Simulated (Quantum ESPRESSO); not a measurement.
# Infrared spectrum of GaSb from first principles

GaSb in the cubic space group F4̄3m; a = 6.047 Å. Zone-centre modes computed with LDA in Quantum ESPRESSO, at the computed lattice constants. Each line is drawn with a width of 8 cm⁻¹, chosen for the plot; the lines are those of transverse modes, and the longitudinal ones of polar modes lie higher.

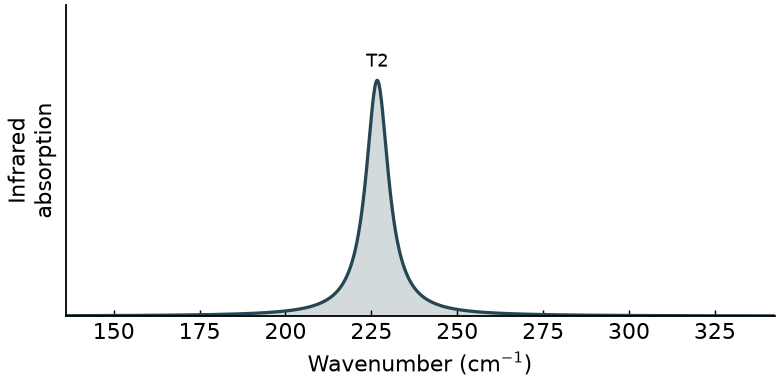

With two atoms in the primitive cell there are 3 optical modes. The two transverse ones lie at 226.7 cm⁻¹; the longitudinal one is lifted by its electric field.

Wall times in the study that this comes from, which may hold more runs than are used here (LDA, GaSb, 2 atoms, k-mesh 8×8×8, cutoff 50 Ry), on shared hosts:

| program | run | hardware | wall time |
| --- | --- | --- | --- |
| Quantum ESPRESSO's pw.x | SCF | 4 MPI ranks of Arm Neoverse V2 | 25 s |
| Quantum ESPRESSO's ph.x | phonons by linear response | 4 MPI ranks of Arm Neoverse V2 | 8.7 min |
| Quantum ESPRESSO's dynmat.x | zone-centre modes, IR and Raman | 1 thread of Arm Neoverse V2 | 0.47 s |

Each time is that of one step. Some steps read the files of earlier runs, which need not all be listed here.

[This study's Quantum ESPRESSO runs used version 7.5.]
